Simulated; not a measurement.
# Run report: ZnS, single-point calculation

ZnS (P1, 4 atoms in the cell), computed with DFT LDA, scalar-relativistic, plane waves, PAW, no spin polarisation.

The structure derives from an entry of the Crystallography Open Database. It belongs to a series of runs on one base structure; here: atom 3 (S) moved by (-0.150, +0.300) A along x and y. Figures and captions count atoms from 1; the log counts them from 0 in places.

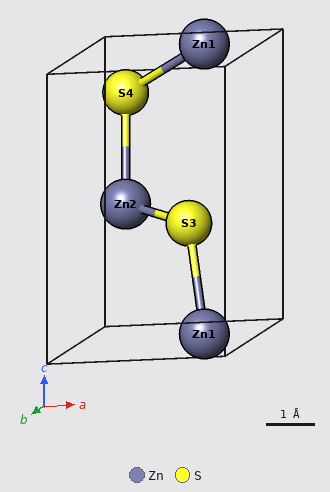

Fig. 1: The input geometry (ball-and-stick view of the cell of the calculation, set on other vectors, seen at an oblique angle; atoms are numbered from 1 in the order of the input).

## Input
```yaml
crystal:
  lattice:
    - [3.8109987816, 0.0, 0.0]
    - [-1.9054993908, 3.3004217586, 0.0]
    - [0.0, 0.0, 6.234]
  atoms:
    - { symbol: Zn, position: [0.3333333333, 0.6666666667, 0.0] }
    - { symbol: Zn, position: [0.6666666667, 0.3333333333, 0.5] }
    - { symbol: S, position: [0.3394223095, 0.7575641404, 0.385] }
    - { symbol: S, position: [0.6666666667, 0.3333333333, 0.885] }
basis:
  ecutwfc: 420
kpoints:
  mp_grid: { grid: [12, 12, 6] }
hamiltonian:
  xc: lda
scf:
  occupations: { method: gaussian, width: 0.05 }
output:
  forces: true
  stress: true
  eigenvalues: true
  write_density: true
  write_potential: true
  elf: true
  volumetric_format: npy
```

Hardware: 1 thread of Arm Neoverse V2, 112 GiB of memory available, shared host.

Launch command:
```bash
dft run input.yaml --threads 1 --pin off --max-ram 2560MiB --backend cpu --events-out ev --progress --plain --runs-dir out
```

## Output
```
Engine: dft, aarch64-unknown-linux-gnu
Pseudopotentials: kind: paw
Pseudopotential: Zn, paw, valence charge 12, recommended cutoff 420 eV (normal), Zn.paw
Pseudopotential: S, paw, valence charge 6, recommended cutoff 420 eV (normal), S.paw
Functional definition: SPW92
  exchange = slater_x
  correlation = pw_c
Crystal: 4 atoms, lattice volume = 78.411 Å³
Basis set: ecut = 420 eV, 1521 PW (Γ)
Bands: 22, of which v1, the nominal top of the filled ones, is band 18 counted from 1 (17 counted from 0)
Symmetry: 1 space group operations
Space group: P1 (ITA 1), of the structure as read, at distance tolerance 4.3e-5 Å
k-points: 436 of 864 (time reversal used)
Non-local potential: Zn, projectors of the file, l = 0: 2, l = 1: 2, l = 2: 3, l = 3: 1
Non-local potential: S, projectors of the file, l = 0: 2, l = 1: 2, l = 2: 2
PAW form: soft (Blöchl's): semilocal exchange-correlation on the pseudo side does not see the compensation charge
PAW frozen core: Zn, regenerated for the run's functional, and the local potential with it (the file was generated under x = pbe(κ = 0.804, μ = 0.2195149727645171), c = pbe(β = 0.06672455060314922))
PAW frozen core: S, regenerated for the run's functional, and the local potential with it (the file was generated under x = pbe(κ = 0.804, μ = 0.2195149727645171), c = pbe(β = 0.06672455060314922))
PAW one-centre angular grid: Zn, 590 points (default); XC on 64 Gauss nodes
PAW one-centre angular grid: S, 110 points (default); XC on 64 Gauss nodes
Initial density: superposition of atomic densities (neutral atoms: chi_scale 0, normalization atom), corrected by the library's trained network
Initial wavefunctions: pseudopotential atomic-orbital guess
Functional: x = slater, c = lda
SCF iter   1: F=—  HF=-8234.353584 eV  |F-HF|=—  |Δ(HF+E_count)|=         —  Δρ=7.02e-3  dr2=3.62e-2  ethr=1.77e-3  ⟨swp⟩=6.2  Hψ=47346  notcnv=0
preconditioner: auto → Resta (q_TF=auto, 2.396 Å⁻¹)  ε∞=6.7  [insulator: Δε(μ)=1.829 eV  Ē_g=10.572 eV  σ=0.050 eV  W_gap=1.00  n_scr=22 (ndim 8)  ℏωp=25.2 eV  f_vac=0.037  D(μ)=0.00/eV (n_scr^D=0)  ε∞_Penn≈6.7]
SCF iter   2: F=—  HF=-8234.344371 eV  |F-HF|=—  |Δ(HF+E_count)|=   9.21e-3  Δρ=3.20e-3  dr2=9.18e-3  ethr=1.01e-4  ⟨swp⟩=2.6  Hψ=20603  notcnv=0
SCF iter   3: F=—  HF=-8234.342538 eV  |F-HF|=—  |Δ(HF+E_count)|=   1.83e-3  Δρ=2.22e-3  dr2=2.01e-3  ethr=2.55e-5  ⟨swp⟩=2.0  Hψ=18220  notcnv=0
SCF iter   4: F=—  HF=-8234.341486 eV  |F-HF|=—  |Δ(HF+E_count)|=   1.05e-3  Δρ=4.69e-4  dr2=1.34e-4  ethr=5.58e-6  ⟨swp⟩=2.0  Hψ=15385  notcnv=0
SCF iter   5: F=—  HF=-8234.341486 eV  |F-HF|=—  |Δ(HF+E_count)|=   7.78e-8  Δρ=8.66e-5  dr2=9.66e-6  ethr=3.72e-7  ⟨swp⟩=3.0  Hψ=17650  notcnv=0
SCF iter   6: F=—  HF=-8234.341490 eV  |F-HF|=—  |Δ(HF+E_count)|=   4.02e-6  Δρ=6.63e-5  dr2=2.33e-6  ethr=2.68e-8  ⟨swp⟩=2.0  Hψ=16768  notcnv=0
SCF iter   7: F=—  HF=-8234.341490 eV  |F-HF|=—  |Δ(HF+E_count)|=   4.58e-7  Δρ=3.51e-5  dr2=6.77e-7  ethr=6.47e-9  ⟨swp⟩=2.0  Hψ=16568  notcnv=0
SCF iter   8: F=-8234.341490 eV  HF=-8234.341490 eV  |F-HF|=1.49e-9  |Δ(HF+E_count)|=   2.37e-7  Δρ=6.61e-6  dr2=3.52e-8  ethr=2.78e-10  ⟨swp⟩=6.5  Hψ=66963  notcnv=0
SCF 1 converged in 8 iterations: F = -8234.341490 eV  dr2 = 3.52e-8
  greatest PAW one-centre occupation: 0.985 electrons in one spin orbital (limit 2), on the Zn atom at site 1 (counted from 0), in its partial waves of l = 2
```

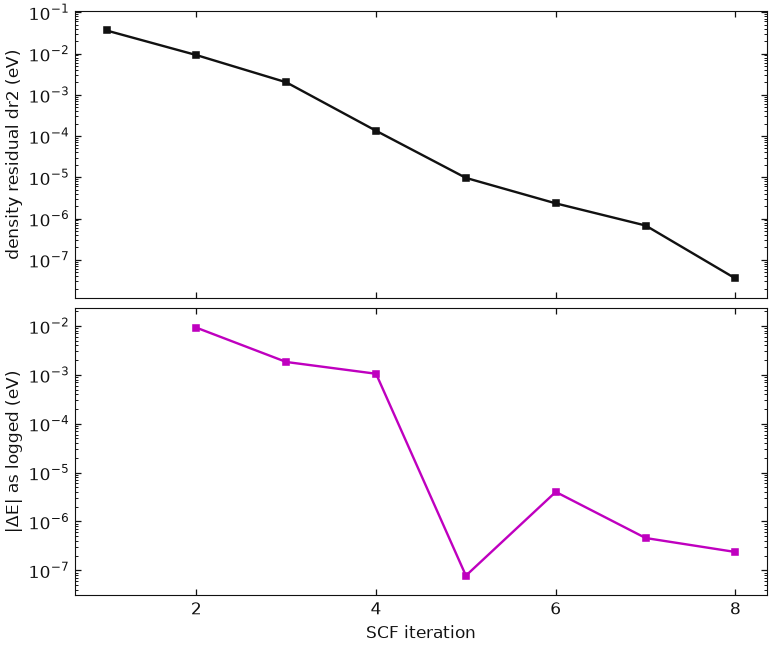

Fig. 2: Convergence of the self-consistent field: density residual dr2 and size of the energy change against the SCF iteration. The residual falls at every step.

```
SCF converged after 8 iterations
Free energy (F): -8234.341490 eV
Harris-Foulkes:  -8234.341490 eV  (|F-HF|=1.49e-9)
Internal energy: -8234.341490 eV  (E = F + TS)
E sigma→0 (E₀):  -8234.341490 eV
Fermi energy:    6.615619 eV
--- Per-component energies (eV) ---
  E_band       = -3.942795
  E_kinetic    = 478.659989
  E_local      = -4103.195714  (includes V_loc(G=0)·N_el)
  E_nonlocal   = 1292.465252
  E_hartree    = 1708.943120
  E_xc         = -463.928137
  E_vxc        = -282.994177  (∫ρ·V_xc dr)
  E_paw        = -4650.019450  (= ΣΔE_a)
  E_vpaw       = -806.765250  (= ΣTr[D̂ρ^β])
  E_aug_tail   = -0.000746  (compensation charges beyond the density's cutoff)
  E_ewald      = -2500.686481
  E_core_change = 3.420678  (= ΣΔE_core)
  E_smearing   = -0.000000  (= −TS)
  E_closure    = -0.000000  (closes the sum)
  Σ components = -8234.341490   (vs F -8234.341490, Δ=0.00e0)
--- Forces (eV/Å), atoms counted from 1 ---
  atom   1  Zn    -0.05427172     0.13045840     0.33068531
  atom   2  Zn    -0.06571805     2.92563294     1.04572767
  atom   3  S      0.16939975    -3.23573519    -1.11646559
  atom   4  S     -0.04941041     0.17963360    -0.25993432
  max |Σ_I F_I| component: 1.31e-5 eV/Å
--- Stress (GPa, compression-positive) ---
       -5.454502       1.330386       0.180444
        1.330387       5.045105       3.541533
        0.180444       3.541533      -3.896752
  P = ⅓ Tr σ = -1.4354 GPa (-14.354 kbar)
--- Band table (eV; the first three rows and the last of 436) ---
  k-point 0: bands = ["-7.6687", "-6.7265", "-1.2939", "-1.0487", "-0.9482", "-0.9203", "-0.8973", "-0.6591", "-0.5928", "-0.4516", "-0.4393", "-0.3108", "0.3883", "4.3933", "4.9614", "5.4161", "5.6410", "5.6662", "7.5650", "8.4378", "11.7144", "11.7701"]
  k-point 1: bands = ["-7.6154", "-6.8002", "-1.2956", "-1.0532", "-0.9531", "-0.9222", "-0.9038", "-0.6725", "-0.5904", "-0.5159", "-0.4408", "-0.4303", "0.8291", "4.4385", "4.9632", "5.0265", "5.3981", "5.6191", "8.0886", "8.4997", "11.6521", "11.7285"]
  k-point 2: bands = ["-7.4652", "-6.9905", "-1.3000", "-1.0647", "-0.9663", "-0.9265", "-0.9176", "-0.7583", "-0.6069", "-0.5754", "-0.4440", "-0.4422", "1.6942", "3.8902", "4.5801", "5.0460", "5.2329", "5.5696", "8.6527", "8.7597", "11.5632", "11.6123"]
  k-point 435: bands = ["-6.6775", "-6.4863", "-1.1886", "-1.1273", "-0.9236", "-0.7503", "-0.6920", "-0.5904", "-0.5379", "-0.4165", "-0.3341", "-0.2778", "0.6073", "1.1082", "3.6545", "3.8337", "3.9201", "4.1698", "8.8670", "9.3224", "10.1166", "10.6718"]
```

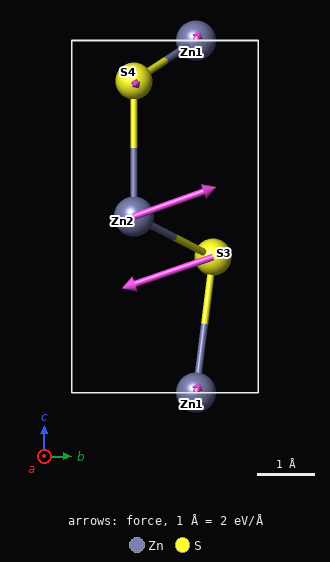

Fig. 3: Forces on the atoms as pink arrows (ball-and-stick view of the cell of the calculation, along the a axis; atoms are numbered from 1 in the order of the input). The largest act on S3 (3.43 eV/Å); Zn2 (3.11 eV/Å). The geometry is not a stationary point of this energy.

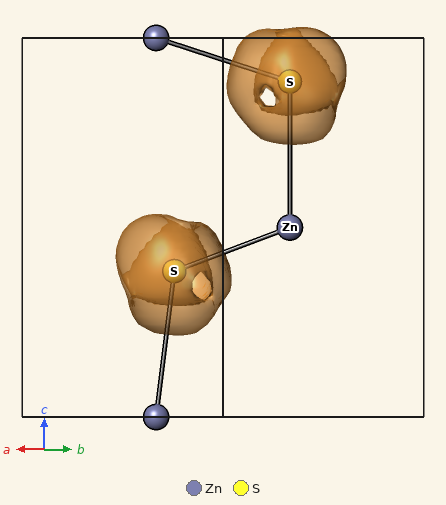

Fig. 4: Isosurface of the ELF at 0.8 (orange), seen along [110]. Core shells and regions of very low density are left out. Sticks mark near contacts. The outline is the cell set on symmetry axes. Values along the shortest contacts: Zn–S (2.04 Å): the ELF is about 0.60 at the midpoint. Zn–S (2.31 Å): the ELF is about 0.55 at the midpoint. The fields are those of the smooth PAW valence density.

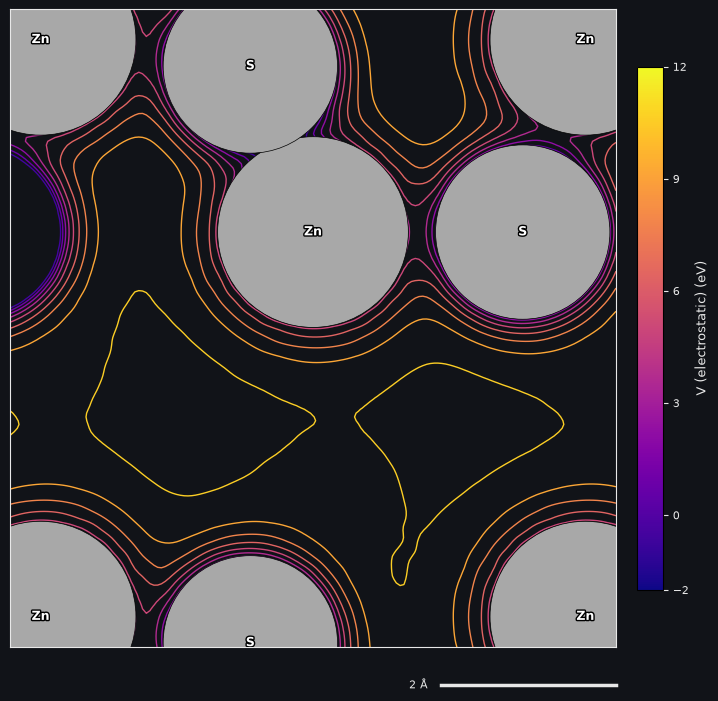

Fig. 5: Electrostatic potential (local pseudopotential plus Hartree) felt by an electron on the (110) plane of the conventional cell. Grey discs, where drawn, cover atomic cores. Atoms in the plane: Zn and S. Outside the cores the potential energy rises away from the atoms and is highest about 2.0 Å from the nearest atoms; outside the discs it spans about 13 eV, and its zero is arbitrary.

## Key numbers

| quantity | value |
| --- | --- |
| outcome | converged |
| space group (tolerance 0.01 Å) | P1 (1) |
| electrons treated | 36 |
| free energy | −8234.3415 eV |
| Fermi energy | 6.616 eV |
| gap on the k-point mesh | 1.90 eV |
| pressure | −1.44 GPa |
| largest force (length of the vector) | 3.427 eV/Å |
| wall time | 1.7 min |
| peak memory | 0.78 GiB |
